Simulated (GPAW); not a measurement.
PbS (R3m), treated twice.

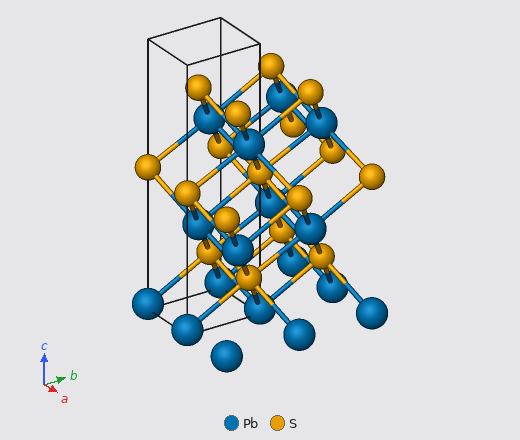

The structure (lead blue, sulfur orange). Bonds to atoms that aren't drawn are left out. 2×2×1 conventional cells are drawn. Some periodic images of atoms are drawn too.

Symmetry: R3m, No. 160, trigonal system. Conventional cell: a = 4.225 Å, b = 4.225 Å, c = 10.356 Å, α = 90.00°, β = 90.00°, γ = 120.00°. Nearest to Pb lie 6 S at 2.96 to 3.02 Å. Nearest to S lie 6 Pb at 2.96 to 3.02 Å. Farther neighbours and most contacts between anions are not listed.

```cif
data_structure
_symmetry_space_group_name_H-M 'P 1'
_symmetry_Int_Tables_number 1
_cell_length_a 4.2269
_cell_length_b 4.2269
_cell_length_c 4.2269
_cell_angle_alpha 59.975
_cell_angle_beta 59.975
_cell_angle_gamma 59.975
_cell_volume 53.37
loop_
_atom_site_label
_atom_site_type_symbol
_atom_site_fract_x
_atom_site_fract_y
_atom_site_fract_z
_atom_site_occupancy
Pb1 Pb 0.98057 0.98057 0.98057 1
S2 S 0.47504 0.47504 0.47504 1
```

The cell and positions are those that the Materials Project relaxed with its own functionals (PBE, PBE+U or r2SCAN), kept fixed. This is not the form that PbS usually takes at ambient conditions. Spin-orbit coupling is left out unless a run names it.

The first (GPAW, one-shot HSE06 on LDA, PAW, 4×4×4 mesh, static) moved the gap on the mesh from 0.29 eV to 0.86 eV.

**Question.** What gap does the second give (GPAW, one-shot Hartree-Fock on LDA, PAW, 4×4×4 mesh, static)?

4.63 eV, that is +3.77 eV from the first. Without screening, exchange opens the gap far too much.

The 4×4×4 mesh is coarse for this cell, which bears on the long-range parts of exchange and screening.

Measured cost of this study's runs, whether or not they are used above (GPAW, PbS, 2 atoms, cutoff 450 eV), all on 4 MPI ranks of Arm Neoverse V1, shared host:

| run | level | k-mesh | wall time |
| --- | --- | --- | --- |
| SCF | LDA | 8×8×8 | 10 s |
| hybrid levels | HSE06 on LDA | 4×4×4 | 3.3 s |
| hybrid levels | Hartree-Fock on LDA | 4×4×4 | 3.2 s |

Each time is that of one step. Some steps read the files of earlier runs, which need not all be listed here.

[Paths, hosts, dates, memory and timing lines, banners, echoed tables and standing remarks are left out of the program output.]

[Logs are printed without paths, hosts, clocks, repeated set-up lines and the standing remarks that a program may print on its own settings, such as how far it seeks lower states.]

[Runs of the session that timed out or met a known fault of the program may be left out.]

[Hosts, paths, dates, database ids (printed as entryN), source tags and the programs' standing remarks are cut or masked in the printed files.]
